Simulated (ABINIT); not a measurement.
# Electron bands of LiCl

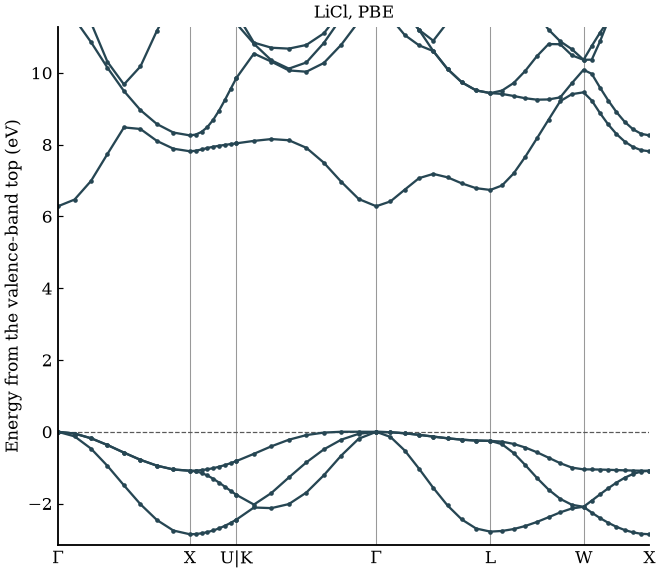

LiCl (space group Fm3̄m, No. 225); a = 5.143 Å. These bands were taken from a PBE calculation by ABINIT (a plane-wave cutoff of 898 eV). Dots are the computed points. Zero is the top of the valence band.

On the lines shown, the highest filled state is between Γ and K (about 13 % of the way from Γ), the lowest empty one at Γ. The gap is 6.28 eV, only 2 meV less than the smallest vertical one. The top valence bands (3 of them) reach down to −2.9 eV. Gaps from PBE tend to fall short of measured ones, often by a third or more.

Wall times in the study that this comes from, which may hold more runs than are used here (ABINIT, PBE, LiCl, 2 atoms, cutoff 33 Ha), all on 8 MPI ranks of Arm Neoverse N1, shared host:

| run | k-mesh | wall time |
| --- | --- | --- |
| SCF | 8×8×8 | 6.3 s |
| bands | – | 5.9 s |

Each time is that of one step. Some steps read the files of earlier runs, which need not all be listed here.
